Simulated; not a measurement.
**Ni3Ge: single-point calculation**

Ni3Ge (Pm-3m, 4 atoms in the cell), computed with DFT, PBE, plane waves, PAW, no spin polarisation.

The structure derives from a Materials Project entry. Some settings of this run were made unusual or wrong on purpose.

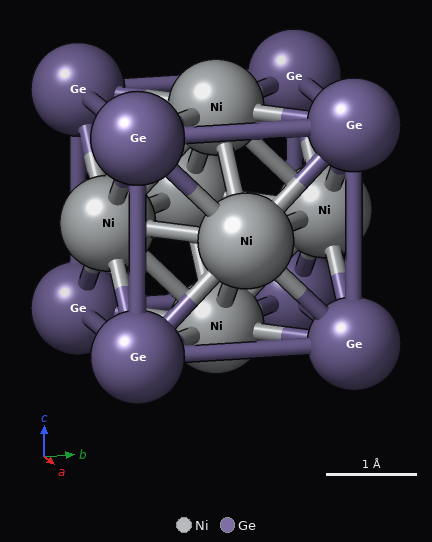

The structure (ball-and-stick view of the cell of the calculation, seen slightly off an axis).

Input
```yaml
crystal:
  lattice:
    - [2.50630286, 0.0, 0.0]
    - [0.0, 2.50630286, 0.0]
    - [0.0, 0.0, 2.50630286]
  atoms:
    - { symbol: Ni, position: [0.5, 0.0, 0.5] }
    - { symbol: Ni, position: [0.0, 0.5, 0.5] }
    - { symbol: Ni, position: [0.5, 0.5, 0.0] }
    - { symbol: Ge, position: [0.0, 0.0, 0.0] }
basis:
  ecutwfc: 420
kpoints:
  mp_grid: { grid: [12, 12, 12] }
hamiltonian:
  xc: pbe
scf:
  occupations: { method: fermi_dirac, width: 0.15 }
  max_iter: 60
output:
  forces: true
  eigenvalues: true
  stress: true
```

Run as:
```bash
dft run input.yaml --threads 2 --pin off --max-ram 7168MiB --backend cpu --events-out ev --progress --plain --runs-dir out
```

Log
```
Engine: dft, x86_64-unknown-linux-gnu
Pseudopotentials: kind: paw
Pseudopotential: Ni, paw, valence charge 18, recommended cutoff 420 eV (normal), Ni.paw
Pseudopotential: Ge, paw, valence charge 14, recommended cutoff 420 eV (normal), Ge.paw
Functional definition: PBE
  parameter kappa = 0.804
  parameter beta = 0.06672455060314922
  exchange = pbe_x(kappa = kappa, mu = beta*pi^2/3)
  correlation = pbe_c(beta = beta)
Crystal: 4 atoms, lattice volume = 15.743 Å³
Basis set: ecut = 420 eV, 305 PW (Γ), exchange–correlation on 36×36×36 points (8 copies of the dense FFT grid, shifted against one another)
Bands: 41, of which v1, the nominal top of the filled ones, is band 34 counted from 1 (33 counted from 0)
Symmetry: 48 space group operations
Space group: Pm-3m (ITA 221), of the structure as read, at distance tolerance 2.5e-5 Å
k-points: 84 of 1728
Non-local potential: Ni, projectors of the file, l = 0: 3, l = 1: 2, l = 2: 3, l = 3: 1
Non-local potential: Ge, projectors of the file, l = 0: 2, l = 1: 2, l = 2: 3, l = 3: 1
PAW form: soft (Blöchl's): semilocal exchange-correlation on the pseudo side does not see the compensation charge
PAW one-centre angular grid: Ni, 590 points (default); XC on 64 Gauss nodes
PAW one-centre angular grid: Ge, 590 points (default); XC on 64 Gauss nodes
Initial density: superposition of atomic densities (neutral atoms: chi_scale 0, normalization atom), corrected by the library's trained network
Initial wavefunctions: pseudopotential atomic-orbital guess
Functional: x = pbe(κ = 0.804, μ = 0.2195149727645171), c = pbe(β = 0.06672455060314922)
SCF iter   1: F=—  HF=-26487.962083 eV  |F-HF|=—  |Δ(HF+E_count)|=         —  Δρ=9.35e0  dr2=1.38e4  ethr=1.77e-3  ⟨swp⟩=93.0  Hψ=158248  notcnv=59  defer=1228
preconditioner: auto → LDOS  [metal: Δε(μ)=0.036 eV  Ē_g=53.355 eV  σ=0.150 eV  W_gap=0.06  n_scr=6 (ndim 8)  ℏωp=63.5 eV  f_vac=0.348  D(μ)=1.42/eV (n_scr^D=18)  β→1.0]
SCF iter   2: F=—  HF=-23043.940961 eV  |F-HF|=—  |Δ(HF+E_count)|=    3.44e3  Δρ=7.48e0  dr2=4.50e3  ethr=1.77e-3  ⟨swp⟩=45.1  Hψ=113139  notcnv=464  defer=507
SCF iter   3: F=—  HF=-21762.814392 eV  |F-HF|=—  |Δ(HF+E_count)|=    1.28e3  Δρ=1.26e0  dr2=8.61e1  ethr=1.77e-3  ⟨swp⟩=23.4  Hψ=38298  notcnv=0  defer=218
SCF iter   4: F=—  HF=-21742.187875 eV  |F-HF|=—  |Δ(HF+E_count)|=    2.06e1  Δρ=5.78e-1  dr2=3.79e1  ethr=1.77e-3  ⟨swp⟩=16.3  Hψ=22445  notcnv=0  defer=248
SCF iter   5: F=—  HF=-21730.089165 eV  |F-HF|=—  |Δ(HF+E_count)|=    1.21e1  Δρ=2.06e-1  dr2=3.53e0  ethr=1.77e-3  ⟨swp⟩=14.1  Hψ=16093  notcnv=0  defer=193
SCF iter   6: F=—  HF=-21729.797248 eV  |F-HF|=—  |Δ(HF+E_count)|=   2.92e-1  Δρ=7.35e-2  dr2=3.52e-1  ethr=1.77e-3  ⟨swp⟩=10.8  Hψ=10038  notcnv=0  defer=168
SCF iter   7: F=—  HF=-21729.836220 eV  |F-HF|=—  |Δ(HF+E_count)|=   3.90e-2  Δρ=4.87e-2  dr2=1.39e-1  ethr=5.18e-4  ⟨swp⟩=9.2  Hψ=8222  notcnv=0  defer=135
SCF iter   8: F=—  HF=-21729.783139 eV  |F-HF|=—  |Δ(HF+E_count)|=   5.31e-2  Δρ=9.58e-3  dr2=9.49e-3  ethr=2.04e-4  ⟨swp⟩=7.7  Hψ=8404  notcnv=0  defer=128
SCF iter   9: F=—  HF=-21729.783253 eV  |F-HF|=—  |Δ(HF+E_count)|=   1.14e-4  Δρ=1.93e-3  dr2=3.47e-4  ethr=1.40e-5  ⟨swp⟩=4.9  Hψ=8197  notcnv=0  defer=111
SCF iter  10: F=—  HF=-21729.783442 eV  |F-HF|=—  |Δ(HF+E_count)|=   1.89e-4  Δρ=2.21e-4  dr2=5.44e-6  ethr=5.11e-7  ⟨swp⟩=6.0  Hψ=8994  notcnv=0  defer=107
SCF iter  11: F=—  HF=-21729.783459 eV  |F-HF|=—  |Δ(HF+E_count)|=   1.74e-5  Δρ=2.98e-5  dr2=7.13e-8  ethr=1.47e-10  ⟨swp⟩=43.8  Hψ=63428  notcnv=0
SCF iter  12: F=-21729.783459 eV  HF=-21729.783459 eV  |F-HF|=1.87e-9  |Δ(HF+E_count)|=   2.40e-8  Δρ=5.89e-6  dr2=2.34e-9  ethr=1.05e-10  ⟨swp⟩=8.0  Hψ=22641  notcnv=0
SCF 1 converged in 12 iterations: F = -21729.783459 eV  dr2 = 2.34e-9
  greatest PAW one-centre occupation: 1.066 electrons in one spin orbital (limit 2), on the Ni atom at site 0 (counted from 0), in its partial waves of l = 2
```

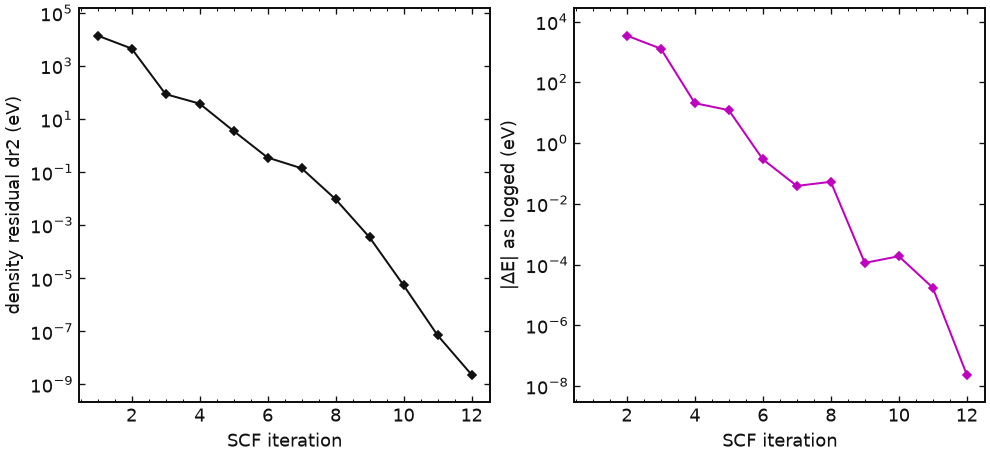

Convergence of the self-consistent field: density residual dr2 and size of the energy change against the SCF iteration. The residual falls at every step.

```
SCF converged after 12 iterations
Free energy (F): -21729.783459 eV
Harris-Foulkes:  -21729.783459 eV  (|F-HF|=1.87e-9)
Internal energy: -21729.754759 eV  (E = F + TS)
E sigma→0 (E₀):  -21729.769109 eV
Entropy (-TS):   -0.028701 eV (-7.175 meV/atom)
Fermi energy:    59.948300 eV
--- Per-component energies (eV) ---
  E_band       = 1525.853719
  E_kinetic    = 1145.646032
  E_local      = -5773.581568  (includes V_loc(G=0)·N_el)
  E_nonlocal   = 2517.529120
  E_hartree    = 3050.802401
  E_xc         = -383.513196
  E_vxc        = -463.887435  (∫ρ·V_xc dr)
  E_paw        = -6983.384040  (= ΣΔE_a)
  E_vpaw       = -2001.454802  (= ΣTr[D̂ρ^β])
  E_aug_tail   = 0.001726  (compensation charges beyond the density's cutoff)
  E_ewald      = -15303.255234
  E_smearing   = -0.028701  (= −TS)
  E_closure    = -0.000000  (closes the sum)
  Σ components = -21729.783459   (vs F -21729.783459, Δ=0.00e0)
--- Forces (eV/Å), atoms counted from 1 ---
  atom   1  Ni     0.00000000    -0.00000000    -0.00000000
  atom   2  Ni     0.00000000    -0.00000000     0.00000000
  atom   3  Ni     0.00000000     0.00000000     0.00000000
  atom   4  Ge    -0.00000000    -0.00000000    -0.00000000
  max |Σ_I F_I| component: 6.26e-29 eV/Å
--- Stress (GPa, compression-positive) ---
     2421.054327       0.000000      -0.000000
        0.000000    2421.054327       0.000000
       -0.000000       0.000000    2421.054327
  P = ⅓ Tr σ = 2421.0543 GPa (24210.543 kbar)
--- Band table (eV; the first three rows and the last of 84) ---
  k-point 0: bands = ["-49.8118", "-48.0336", "-48.0336", "-11.4732", "-11.4732", "-11.4732", "-9.2644", "-9.2644", "-9.2644", "-7.6440", "-7.6440", "-7.6440", "27.3508", "27.3508", "27.8661", "27.8661", "27.8661", "34.6563", "41.5221", "45.1939", "45.1939", "45.1939", "45.2683", "45.2683", "53.2529", "53.2529", "53.2529", "56.6252", "56.6252", "58.2179", "58.4481", "58.4481", "58.4481", "59.5937", "59.5937", "59.5937", "75.8275", "75.8275", "78.0938", "80.4422", "80.4422"]
  k-point 1: bands = ["-49.7874", "-48.0635", "-48.0334", "-11.4392", "-11.4392", "-11.4276", "-9.2821", "-9.2821", "-9.2795", "-7.7203", "-7.6719", "-7.6719", "27.3914", "27.4148", "27.8767", "27.9107", "27.9107", "34.8625", "41.7067", "45.1342", "45.2213", "45.2674", "45.2674", "45.4183", "52.8484", "52.8484", "53.1541", "56.2387", "56.6158", "57.9510", "57.9510", "58.0457", "58.1914", "59.5945", "60.4693", "60.4693", "75.5760", "75.9655", "78.2044", "80.3930", "80.4294"]
  k-point 2: bands = ["-49.7159", "-48.1468", "-48.0325", "-11.3408", "-11.3408", "-11.2926", "-9.3360", "-9.3360", "-9.3214", "-7.9395", "-7.7474", "-7.7474", "27.5014", "27.5922", "27.9063", "28.0352", "28.0352", "35.4657", "42.2388", "44.7317", "45.2994", "45.4632", "45.4632", "45.8599", "51.9953", "51.9953", "52.8836", "55.2194", "56.5644", "57.0921", "57.0921", "57.4875", "57.5593", "59.5980", "62.1855", "62.1855", "74.9221", "76.0924", "78.2924", "79.8854", "79.8854"]
  k-point 83: bands = ["-48.5690", "-48.5690", "-48.5690", "-12.4838", "-11.5514", "-11.5514", "-11.5514", "-8.0324", "-8.0324", "-8.0324", "-7.4656", "-7.4656", "27.9314", "27.9314", "27.9314", "28.6674", "28.6674", "37.3991", "45.8020", "45.8020", "45.8020", "49.3305", "49.3305", "49.3305", "51.2396", "51.2396", "51.2396", "53.5164", "53.5164", "53.5164", "54.4531", "54.4531", "58.5013", "58.5013", "58.5013", "58.8749", "68.3064", "73.8679", "73.8679", "73.8679", "82.9222"]
```

What the run reported

- outcome: converged
- space group (tolerance 0.01 Å): Pm-3m (221)
- electrons treated: 68
- free energy: −21729.7835 eV
- Fermi energy: 59.948 eV
- gap on the k-point mesh: none (metallic)
- pressure: 2421.05 GPa
- largest force (length of the vector): under 0.001 eV/Å
- hardware: 2 threads of AMD EPYC (Zen 3), 189 GiB of memory available, shared host
- wall time: 15 s (CPU time 29 s)
- peak memory: 0.38 GiB

What went wrong

This input holds a deliberate fault: a lattice far too small (`crystal.lattice`). The atoms are squeezed together and the pressure is enormous. The program still converged, but the numbers can't be taken as results for the intended system. Results for this metal are sensitive to the k-point mesh.
